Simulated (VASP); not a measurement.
# Core-hole spectrum of RaF2, part 3 of 3

What does the core hole do to the absorption edge in RaF2? The cell has space group Fm-3m. The start is a cell from a database of measured crystal structures.

VASP 6.6.1, plane waves and PAW; the level of theory is named at each step.

So far. Step 3 (K edge, Wyckoff site F c, full hole): The smoothed xx curve reaches a tenth of its top at about 669 eV.

The database entry behind the starting cell is an old determination (1936), so it need not match the best structure at ambient conditions.

## Step 4: K edge, Wyckoff site F c, no hole

This step: supercell core-hole method, PBE, no hole; plane waves and PAW (F, Ra_sv, F) (VASP 6.6.1).

With CLZ = 0 the final states feel no hole, which shows what the hole does. NBANDS covers the range above the edge.

File INCAR:

```
SYSTEM = RaF2
PREC = Accurate
ENCUT = 400
EDIFF = 1E-06
NELM = 100
ISMEAR = 0
SIGMA = 0.05
LREAL = Auto
ALGO = Normal
GGA = PE
NBANDS = 392
LWAVE = .FALSE.
LCHARG = .FALSE.
ICORELEVEL = 2
CLNT = 1
CLN = 1
CLL = 0
CLZ = 0
CH_LSPEC = .TRUE.
CH_NEDOS = 1500
CH_SIGMA = 0.5
```

File POSCAR:

```
RaF2
1.0
    0.0000000000      6.3680000000      6.3680000000
    6.3680000000      0.0000000000      6.3680000000
    6.3680000000      6.3680000000      0.0000000000
F Ra F
1 8 15
Direct
    0.3750000000      0.3750000000      0.3750000000
    0.0000000000      0.0000000000      0.0000000000
    0.0000000000      0.0000000000      0.5000000000
    0.0000000000      0.5000000000      0.0000000000
    0.0000000000      0.5000000000      0.5000000000
    0.5000000000      0.0000000000      0.0000000000
    0.5000000000      0.0000000000      0.5000000000
    0.5000000000      0.5000000000      0.0000000000
    0.5000000000      0.5000000000      0.5000000000
    0.3750000000      0.3750000000      0.8750000000
    0.3750000000      0.8750000000      0.3750000000
    0.3750000000      0.8750000000      0.8750000000
    0.8750000000      0.3750000000      0.3750000000
    0.8750000000      0.3750000000      0.8750000000
    0.8750000000      0.8750000000      0.3750000000
    0.8750000000      0.8750000000      0.8750000000
    0.1250000000      0.1250000000      0.1250000000
    0.1250000000      0.1250000000      0.6250000000
    0.1250000000      0.6250000000      0.1250000000
    0.1250000000      0.6250000000      0.6250000000
    0.6250000000      0.1250000000      0.1250000000
    0.6250000000      0.1250000000      0.6250000000
    0.6250000000      0.6250000000      0.1250000000
    0.6250000000      0.6250000000      0.6250000000
```

File KPOINTS:

```
Automatic mesh
0
Gamma
2 2 2
0 0 0
```

The projector-augmented-wave data sets are F, Ra_sv and F (PBE family, release 64).

The run is started by

```bash
$ mpirun -np 8 vasp_std
```

What it wrote:

```text
[... set-up lines as in an earlier step ...]
 entering main loop
       N       E                     dE             d eps       ncg     rms          rms(c)
DAV:   1     0.118809551909E+04    0.11881E+04   -0.58503E+04  2352   0.367E+02
DAV:   2    -0.535465401402E+02   -0.12416E+04   -0.11542E+04  2568   0.131E+02
DAV:   3    -0.141284853636E+03   -0.87738E+02   -0.85645E+02  2744   0.354E+01
DAV:   4    -0.144999109598E+03   -0.37143E+01   -0.36983E+01  3056   0.489E+00
DAV:   5    -0.145067859639E+03   -0.68750E-01   -0.68740E-01  3232   0.750E-01    0.293E+01
DAV:   6    -0.130808898602E+03    0.14259E+02   -0.12603E+01  2872   0.803E+00    0.146E+01
DAV:   7    -0.130759882571E+03    0.49016E-01   -0.19922E+00  2608   0.147E+00    0.199E+01
DAV:   8    -0.130939154534E+03   -0.17927E+00   -0.86538E-02  2664   0.414E-01    0.287E+01
DAV:   9    -0.130851711549E+03    0.87443E-01   -0.92835E-01  2480   0.139E+00    0.566E-01
DAV:  10    -0.130864160305E+03   -0.12449E-01   -0.17977E-02  2776   0.175E-01    0.142E+00
DAV:  11    -0.130881946848E+03   -0.17787E-01   -0.60080E-03  2520   0.102E-01    0.155E-01
DAV:  12    -0.130881774747E+03    0.17210E-03   -0.60115E-04  2728   0.282E-02    0.296E-01
DAV:  13    -0.130881898324E+03   -0.12358E-03   -0.37980E-05  2560   0.696E-03    0.945E-02
DAV:  14    -0.130881894155E+03    0.41688E-05   -0.76037E-05  2576   0.120E-02    0.145E-01
DAV:  15    -0.130881894965E+03   -0.80957E-06   -0.64125E-06  2768   0.274E-03
   1 F= -.13088189E+03 E0= -.13088189E+03  d E =-.550047E-12
 Starting Core_Hole_Spec
 Ending Core_Hole_Spec
```

Wall time 4 min (8 MPI ranks of AMD EPYC 7R43, shared host); peak memory 1.6 GiB.

From OUTCAR (step 4):

```text
 Found      3 irreducible k-points:

   NELECT =     192.0000    total number of electrons

 the core state eigenenergies are
   1-  1s   -652.0410
   2-  1s-104171.7297  2s -19132.7573  2p -16109.0733  3s  -4738.9234  3p  -3890.0977
       3d  -3105.8012  4s  -1155.6441  4p   -878.0809  4d   -582.4985  4f   -263.0137
       5s   -232.8706  5p   -150.0766  5d    -59.7476
   3-  1s-104171.7297  2s -19132.7573  2p -16109.0733  3s  -4738.9234  3p  -3890.0977
       3d  -3105.8012  4s  -1155.6441  4p   -878.0809  4d   -582.4985  4f   -263.0137
       5s   -232.8706  5p   -150.0766  5d    -59.7476
   4-  1s-104171.7297  2s -19132.7573  2p -16109.0733  3s  -4738.9234  3p  -3890.0977
       3d  -3105.8012  4s  -1155.6441  4p   -878.0809  4d   -582.4985  4f   -263.0137
       5s   -232.8706  5p   -150.0766  5d    -59.7476
   5-  1s-104171.7297  2s -19132.7573  2p -16109.0733  3s  -4738.9234  3p  -3890.0977
       3d  -3105.8012  4s  -1155.6441  4p   -878.0809  4d   -582.4985  4f   -263.0137
       5s   -232.8706  5p   -150.0766  5d    -59.7476
   6-  1s-104171.7297  2s -19132.7573  2p -16109.0733  3s  -4738.9234  3p  -3890.0977
       3d  -3105.8012  4s  -1155.6441  4p   -878.0809  4d   -582.4985  4f   -263.0137
       5s   -232.8706  5p   -150.0766  5d    -59.7476
   7-  1s-104171.7297  2s -19132.7573  2p -16109.0733  3s  -4738.9234  3p  -3890.0977
       3d  -3105.8012  4s  -1155.6441  4p   -878.0809  4d   -582.4985  4f   -263.0137
       5s   -232.8706  5p   -150.0766  5d    -59.7476
   8-  1s-104171.7297  2s -19132.7573  2p -16109.0733  3s  -4738.9234  3p  -3890.0977
       3d  -3105.8012  4s  -1155.6441  4p   -878.0809  4d   -582.4985  4f   -263.0137
       5s   -232.8706  5p   -150.0766  5d    -59.7476
   9-  1s-104171.7297  2s -19132.7573  2p -16109.0733  3s  -4738.9234  3p  -3890.0977
       3d  -3105.8012  4s  -1155.6441  4p   -878.0809  4d   -582.4985  4f   -263.0137
       5s   -232.8706  5p   -150.0766  5d    -59.7476
  10-  1s   -652.0412
  11-  1s   -652.0412
  12-  1s   -652.0412
  13-  1s   -652.0412
  14-  1s   -652.0412
  15-  1s   -652.0412
  16-  1s   -652.0412
  17-  1s   -652.0411
  18-  1s   -652.0411
  19-  1s   -652.0411
  20-  1s   -652.0411
  21-  1s   -652.0411
  22-  1s   -652.0411
  23-  1s   -652.0411
  24-  1s   -652.0412

 E-fermi :  -0.7524

 k-point     1 :       0.0000    0.0000    0.0000
  band No.  band energies     occupation
    ...
     92      -1.1356      2.00000
     93      -1.1356      2.00000
     94      -1.1356      2.00000
     95      -1.1356      2.00000
     96      -1.1356      2.00000
     97       5.0725      0.00000
     98       6.2760      0.00000
     99       6.2760      0.00000
    100       6.2760      0.00000
    101       8.0103      0.00000
    ...

 k-point     2 :       0.5000    0.0000    0.0000
  band No.  band energies     occupation
    ...
     92      -1.1224      2.00000
     93      -1.1224      2.00000
     94      -1.1224      2.00000
     95      -1.1224      2.00000
     96      -1.1224      2.00000
     97       6.3948      0.00000
     98       6.3948      0.00000
     99       6.7921      0.00000
    100       6.7921      0.00000
    101       6.7921      0.00000
    ...

  Total      -12.2609923    -12.2609923    -12.2609923     -0.0000000      0.0000000      0.0000000
  in kB      -38.0361931    -38.0361931    -38.0361931     -0.0000000      0.0000000      0.0000000
  external PRESSURE =     -38.0361931 kB  Pullay stress =       0.0000000 kB

 POSITION                                       TOTAL-FORCE (eV/Angst)
 -----------------------------------------------------------------------------------
      4.77600      4.77600      4.77600        -0.000000     -0.000000     -0.000000
      0.00000      0.00000      0.00000        -0.000000     -0.000000     -0.000000
      3.18400      3.18400      0.00000         0.000000      0.000000     -0.000000
      3.18400      0.00000      3.18400         0.000000     -0.000000      0.000000
      6.36800      3.18400      3.18400         0.000001     -0.000001     -0.000001
      0.00000      3.18400      3.18400        -0.000000      0.000000      0.000000
      3.18400      6.36800      3.18400        -0.000001      0.000001     -0.000001
      3.18400      3.18400      6.36800        -0.000001     -0.000001      0.000001
      6.36800      6.36800      6.36800         0.000001      0.000001      0.000001
      7.96000      7.96000      4.77600        -0.000000     -0.000000     -0.000000
      7.96000      4.77600      7.96000        -0.000000     -0.000000     -0.000000
     11.14400      7.96000      7.96000         0.000000     -0.000000     -0.000000
      4.77600      7.96000      7.96000        -0.000000     -0.000000     -0.000000
      7.96000     11.14400      7.96000        -0.000000      0.000000     -0.000000
      7.96000      7.96000     11.14400        -0.000000     -0.000000      0.000000
     11.14400     11.14400     11.14400        -0.000000     -0.000000     -0.000000
      1.59200      1.59200      1.59200        -0.000000     -0.000000     -0.000000
      4.77600      4.77600      1.59200        -0.000000     -0.000000      0.000000
      4.77600      1.59200      4.77600        -0.000000      0.000000     -0.000000
      7.96000      4.77600      4.77600        -0.000000     -0.000000     -0.000000
      1.59200      4.77600      4.77600         0.000000     -0.000000     -0.000000
      4.77600      7.96000      4.77600        -0.000000     -0.000000     -0.000000
      4.77600      4.77600      7.96000        -0.000000     -0.000000     -0.000000
      7.96000      7.96000      7.96000        -0.000000     -0.000000     -0.000000
 -----------------------------------------------------------------------------------
    total drift:                               -0.000000     -0.000000     -0.000000

  FREE ENERGIE OF THE ION-ELECTRON SYSTEM (eV)
  ---------------------------------------------------
  free  energy   TOTEN  =      -130.8818949647 eV

  energy  without entropy=     -130.8818949647  energy(sigma->0) =     -130.88189496

[... 9 parts as in an earlier step ...]

[... 1 further part left out ...]
```

Numbers from this step:

* free energy (TOTEN): -130.8819 eV
* Fermi energy: -0.7524 eV
* pressure: -3.804 GPa

The imaginary dielectric function times 10^5, xx has structure finer than the step of the table below, so its rows give means over 2 eV, whole bins alone (the curve runs from 666 to 711 eV). Peaks (eV: height): 670.1: 2.90, 674.7: 7.81, 684.9: 3.73, 693.1: 3.52, 695.8: 4.35, 698.3: 4.05.

Smoothed further by a Gaussian, to a width of roughly 1 to 1.2 eV in all; heights scale with one over the cell volume; the energy axis is the program's own, and the fall at its high end is where NBANDS ends. The imaginary dielectric function times 10^5, xx by photon energy; means over each step:

| photon energy (eV) | imaginary dielectric function times 10^5, xx |
| --- | --- |
| 668 | 0.0533 |
| 670 | 1.94 |
| 672 | 2.64 |
| 674 | 4.90 |
| 676 | 4.35 |
| 678 | 1.90 |
| 680 | 1.62 |
| 682 | 1.31 |
| 684 | 2.51 |
| 686 | 1.75 |
| 688 | 0.745 |
| 690 | 1.53 |
| 692 | 3.04 |
| 694 | 2.99 |
| 696 | 3.80 |
| 698 | 3.08 |
| 700 | 0.379 |
| 702 | 0 |

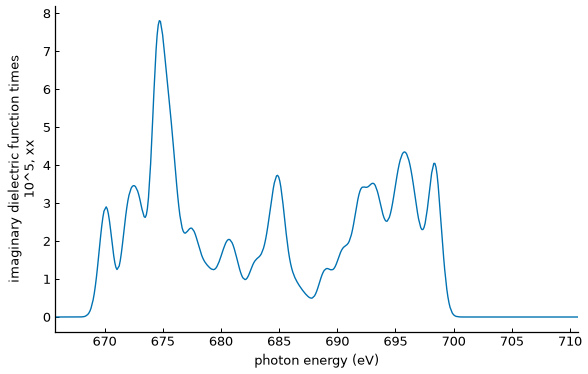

Imaginary dielectric function times 10^5, xx, plotted against photon energy.

The smoothed xx curve reaches a tenth of its top at about 669 eV.

## Step 5: Summary

This step: supercell core-hole method, PBE; plane waves and PAW (VASP 6.6.1).

This step runs nothing: it gathers the runs above.

Core-hole runs:

| site | hole | cost (core minutes) |
| --- | --- | --- |
| F c | full hole | 47.35 |
| F c | no hole | 32.01 |

## Step 6: Outcome

```
K edge of F c, full hole : xx reaches a tenth of its top at 668.65 eV on the program's axis; share within the next 5 eV of the next 20 eV: 40 %
K edge of F c, no hole   : xx reaches a tenth of its top at 669.19 eV on the program's axis; share within the next 5 eV of the next 20 eV: 27 %
```

What this shows: The F K edge, for light polarised along x, reaches a tenth of its top at 668.65 eV on the program's axis. That mark passes over any weaker pre-edge, and only dipole transitions enter. In the charged run (full hole) weight just under or at the onset may be a state bound to the hole or the highest filled band counted as a final state; this wasn't checked, so onset and share of that run are in doubt. Share of the first 20 eV of absorption that lies within 5 eV of the onset: 27 % with no hole and 40 % with full hole. The hole draws weight to the edge. One site of the element was run (Wyckoff letter c). With 24 atoms and a 2×2×2 mesh the peak shapes still carry the imprint of the mesh, and the holes are close enough to feel one another. The fall at the high end is where NBANDS ends. The other core electrons stay frozen, so neither the program's energy axis nor the change of TOTEN is an excitation energy; spectra are aligned at the onset when set beside measurement. The given cell is kept, although it stands at -3.8 GPa at PBE and ENCUT = 400 eV, which holds the mismatch of the given cell with this functional and any basis-set error. Not tabulated here, as repeats of values shown or as unfit to read for their mesh, reference level or band range: gaps (K edge, supercell without a hole); pressures of a box with vacuum or a charge (K edge); core levels (K edge).

[Lines on the potential files, build, host, timing and source positions are cut from VASP's logs without a mark.]

[Logs are printed without paths, hosts, clocks, repeated set-up lines and the standing remarks that a program may print on its own settings, such as how far it seeks lower states.]

[Hosts, paths, dates, database ids (printed as entryN), source tags and the programs' standing remarks are cut or masked in the printed files.]
